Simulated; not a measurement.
# 2 structures of Be3N2: ranking of polymorphs by energy

Which structure of Be3N2 is lowest? A script is to give a ranking of polymorphs by energy; the system is 2 structures of Be3N2.

Computed with the Python package of the program. Level of theory: DFT PBEsol, plane waves, PAW.

## 1. Starting point

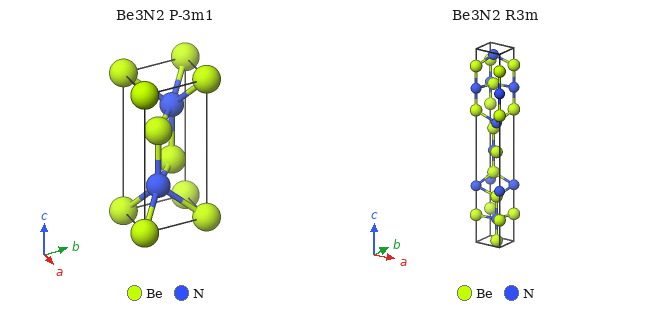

The starting structures, one conventional cell each, each at its own scale.

The script holds or builds the structure itself.

## 2. Script

Contents of polymorphs.py:

```python
import warnings

import dft as az
import numpy as np
import spglib

PHASES = {
    "P-3m1": (
        [(2.817778, 0.0, 0.0), (-1.408889, 2.440267, 0.0), (0.0, 0.0, 4.667022)],
        [
            ("Be", (0.0, 0.0, 0.0)),
            ("Be", (2 / 3, 1 / 3, 0.649633)),
            ("Be", (1 / 3, 2 / 3, 0.350367)),
            ("N", (1 / 3, 2 / 3, 0.747058)),
            ("N", (2 / 3, 1 / 3, 0.252942)),
        ],
    ),
    "R3m": (
        [(1.419805, 0.819725, 4.866216), (-1.419805, 0.819725, 4.866216), (0.0, -1.63945, 4.866216)],
        [
            ("Be", (0.859001, 0.859001, 0.859001)),
            ("Be", (0.317695, 0.317695, 0.317695)),
            ("Be", (0.088807, 0.088807, 0.088807)),
            ("N", (0.204163, 0.204163, 0.204163)),
            ("N", (0.708435, 0.708435, 0.708435)),
        ],
    ),
}


def build(vectors, sites):
    crystal = az.Crystal(lattice=az.Lattice.of(vectors))
    for symbol, position in sites:
        crystal = crystal.atom(symbol, position)
    return crystal


def solve(name, crystal):
    calc = (
        crystal.calculation()
        .functional("pbesol")
        .basis(34 * az.Ry)
        .kpoints(spacing=0.3)
        .occupations("fixed")
        .stress()
        .band_table()
    )
    calc = calc.relax(force_tolerance=0.03, fix_cell=["shape"])
    return calc.run(threads=1, pin="off")


def pressure_gpa(outcome):
    return float(np.trace(outcome.report["stress_gpa"]) / 3)


def gap_ev(outcome):
    # nan where the run reports no band edges: a metal, overlapping bands, or a gap that is small against the smearing
    edges = outcome.report.get("band_edges_ev")
    return edges[1] - edges[0] if edges else float("nan")


def space_group(outcome):
    sites = outcome.report["lattice"]["sites"]
    kinds = sorted({site["symbol"] for site in sites})
    cell = (outcome.lattice.cell_ang, [site["position_frac"] for site in sites], [kinds.index(site["symbol"]) for site in sites])
    return spglib.get_spacegroup(cell, symprec=0.01)


def main() -> None:
    warnings.simplefilter("ignore")

    phases = {name: build(*cell) for name, cell in PHASES.items()}

    done = {}
    for name, crystal in phases.items():
        try:
            done[name] = solve(name, crystal)
        except az.NonConvergedError as error:
            print(name, "did not converge:", str(error)[:120])

    energy = {name: o.report["free_energy_ev"] / len(o.lattice.sites) for name, o in done.items()}
    lowest = min(energy.values())
    rows = [(name, len(o.lattice.sites), 1000 * (energy[name] - lowest), pressure_gpa(o), gap_ev(o), space_group(o)) for name, o in done.items()]
    rows.sort(key=lambda row: row[2])
    print("     phase       atoms  dE (meV/atom)     P (GPa)    gap (eV)  space group")
    for row in rows:
        print(f"{str(row[0]):>10}  {row[1]:10d}  {row[2]:13.1f}  {row[3]:10.2f}  {row[4]:10.2f}  {str(row[5]):>11}")


if __name__ == "__main__":
    main()
```

## 3. The input behind the calls

The package turns the script's settings into the engine's input (first run):

```yaml
crystal:
  lattice:
    - [2.817778, 0.0, 0.0]
    - [-1.408889, 2.440267, 0.0]
    - [0.0, 0.0, 4.667022]
  atoms:
    - { symbol: Be, position: [0.0, 0.0, 0.0] }
    - { symbol: Be, position: [0.6666666666666666, 0.3333333333333333, 0.649633] }
    - { symbol: Be, position: [0.3333333333333333, 0.6666666666666666, 0.350367] }
    - { symbol: "N", position: [0.3333333333333333, 0.6666666666666666, 0.747058] }
    - { symbol: "N", position: [0.6666666666666666, 0.3333333333333333, 0.252942] }
basis:
  ecutwfc: 462.593566181796
kpoints:
  mp_grid:
    kspacing: 0.3
hamiltonian:
  xc: pbesol
scf:
  occupations:
    method: fixed
relax:
  f_tol: 0.03
  cell:
    fix: [shape]
output:
  stress: true
  eigenvalues: true
```

## 4. Running it

Command:

```console
$ python polymorphs.py
```

The log of the run:

```text
     phase       atoms  dE (meV/atom)     P (GPa)    gap (eV)  space group
       R3m           5            0.0       -0.01        2.85    R3m (160)
     P-3m1           5          141.2       -0.02        4.19  P-3m1 (164)
```

Run time: 36 s. Hardware: 1 thread of Arm Neoverse V1, shared host; peak memory 0.43 GiB.

## 5. What changed from run to run

The engine's inputs for the other runs:

Run 2, against run 1:

```diff
@@ -3,3 +3,3 @@
-    - [2.817778, 0.0, 0.0]
-    - [-1.408889, 2.440267, 0.0]
-    - [0.0, 0.0, 4.667022]
+    - [1.419805, 0.819725, 4.866216]
+    - [-1.419805, 0.819725, 4.866216]
+    - [0.0, -1.63945, 4.866216]
@@ -7,5 +7,5 @@
-    - { symbol: Be, position: [0.0, 0.0, 0.0] }
-    - { symbol: Be, position: [0.6666666666666666, 0.3333333333333333, 0.649633] }
-    - { symbol: Be, position: [0.3333333333333333, 0.6666666666666666, 0.350367] }
-    - { symbol: "N", position: [0.3333333333333333, 0.6666666666666666, 0.747058] }
-    - { symbol: "N", position: [0.6666666666666666, 0.3333333333333333, 0.252942] }
+    - { symbol: Be, position: [0.859001, 0.859001, 0.859001] }
+    - { symbol: Be, position: [0.317695, 0.317695, 0.317695] }
+    - { symbol: Be, position: [0.088807, 0.088807, 0.088807] }
+    - { symbol: "N", position: [0.204163, 0.204163, 0.204163] }
+    - { symbol: "N", position: [0.708435, 0.708435, 0.708435] }
```

## 6. The engine's runs

From the records of these 2 runs:

| run | space group at the end | energy from run 2 (meV/atom) | final volume (Å³/atom) | pressure (GPa) | gap on the mesh (eV) | SCF cycles in all | CPU time (s) |
| --- | --- | --- | --- | --- | --- | --- | --- |
| 1 | P-3m1 | 141.15 | 6.32 | -0.02 | 4.19 | 23 | 9.1 |
| 2 | R3m | 0.00 | 6.76 | -0.01 | 2.85 | 21 | 26 |

## 7. The relaxation of run 1, step by step

The steps of the relaxation:

```csv
step,E - E(step 1) (eV/cell),largest force component (eV/Å),pressure (GPa),volume (Å³)
1,0.0000,0.0244,-3.46,32.09
2,-0.0042,0.0172,-1.88,31.85
3,-0.0059,0.0088,0.06,31.58
4,-0.0059,0.0038,0.00,31.59
5,-0.0056,0.0037,-0.02,31.59
```

Step 1 is the start. Step 5 repeats the geometry before it on a plane-wave basis chosen anew for that cell, so its energy need not be comparable with the rows above.

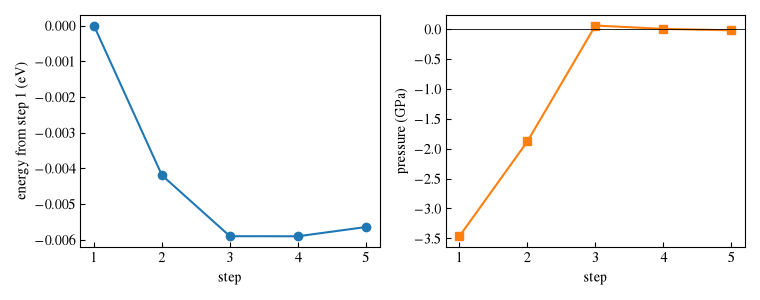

Energy and pressure along the relaxation.

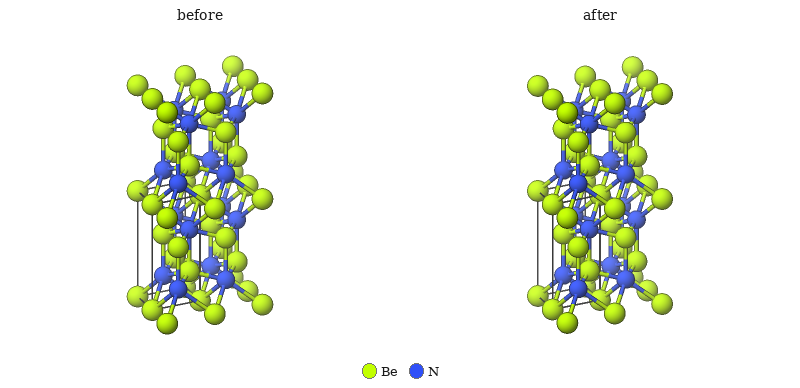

Before and after, at one scale. The change is too small to see at this scale.

|  | before | after | change |
| --- | --- | --- | --- |
| a (Å) | 2.818 | 2.803 | -0.5 % |
| b (Å) | 2.818 | 2.803 | -0.5 % |
| c (Å) | 4.667 | 4.643 | -0.5 % |
| volume (Å³/atom) | 6.42 | 6.32 | -1.6 % |
| shortest distance (Å) | 1.689 | 1.682 | -0.4 % |
| space group (0.01 Å) | P-3m1 | P-3m1 | same |

The run keeps the 12 symmetry operations of the start, so it could not have lowered the symmetry.

## 8. The relaxation of run 2, step by step

Relaxation path:

```csv
step,E - E(step 1) (eV/cell),largest force component (eV/Å),pressure (GPa),volume (Å³)
1,0.0000,0.0399,-1.27,33.98
2,-0.0007,0.0166,-0.67,33.89
3,-0.0009,0.0035,0.00,33.79
4,-0.0008,0.0035,-0.01,33.79
```

Step 1 is the start. Step 4 repeats the geometry before it on a plane-wave basis chosen anew for that cell, so its energy need not be comparable with the rows above.

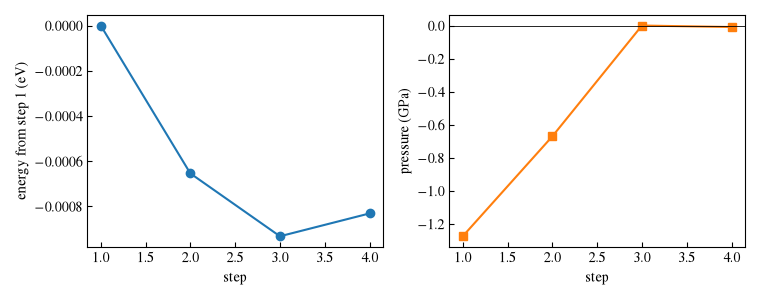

Energy and pressure along the relaxation.

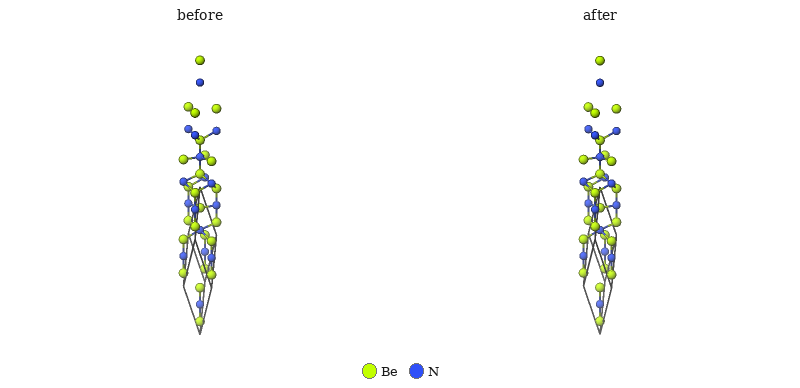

The structure before (left) and after (right) the relaxation, drawn at the same scale. The change is too small to see at this scale.

Lengths and angles in the start's conventional setting:

|  | before | after | change |
| --- | --- | --- | --- |
| a (Å) | 2.840 | 2.834 | -0.2 % |
| b (Å) | 2.840 | 2.834 | -0.2 % |
| c (Å) | 14.599 | 14.571 | -0.2 % |
| volume (Å³/atom) | 6.80 | 6.76 | -0.6 % |
| shortest distance (Å) | 1.649 | 1.645 | -0.2 % |
| space group (0.01 Å) | R3m | R3m | same |

Forces and stress were held to the start's 6 operations: a distortion of lower symmetry was not tested.

## 9. Results

| quantity | value |
| --- | --- |
| runs compared | 2 |
| lowest | run 2 (R3m) |
| next above it by | 141.2 meV/atom |
| moves of the relaxation of run 1 | 3 |
| energy gained in run 1 (ahead of the last change of basis) | 1.2 meV/atom |
| last largest force component of run 1 | 0.0037 eV/Å |
| relaxed conventional cell of run 1 | a = 2.803 Å, b = 2.803 Å, c = 4.643 Å, α = 90.00°, β = 90.00°, γ = 120.00° |
| space group at the end of run 1 | P-3m1 |
| moves of the relaxation of run 2 | 2 |
| energy gained in run 2 (ahead of the last change of basis) | 0.2 meV/atom |
| last largest force component of run 2 | 0.0035 eV/Å |
| relaxed conventional cell of run 2 | a = 2.834 Å, b = 2.834 Å, c = 14.571 Å, α = 90.00°, β = 90.00°, γ = 120.00° |
| space group at the end of run 2 | R3m |

By space group at the end of each run: R3m (+0 meV an atom, 6.8 Å³) and P-3m1 (+141 meV an atom, 6.3 Å³). In run 1, over 3 moves the cell shrank by 1.6 % in volume, and the space group stayed P-3m1. In run 2, over 2 moves the cell shrank by 0.6 % in volume, and the space group stayed R3m. Caveats:
- Along an axis with an odd division the mesh misses the point at one half; a gap read on a finite mesh is an upper bound on this functional's gap.
- Atoms and volume are relaxed with the cell's shape held, which in cells of lower than cubic symmetry can hide stresses and shift volumes.
- Pressure is positive in compression.
- The ranking holds among these structures alone, at zero temperature; the ground state may be another structure. Differences under 10 to 15 meV an atom lie within the error of mesh and functional. Whether this is the phase that is stable at ambient conditions was not tested.
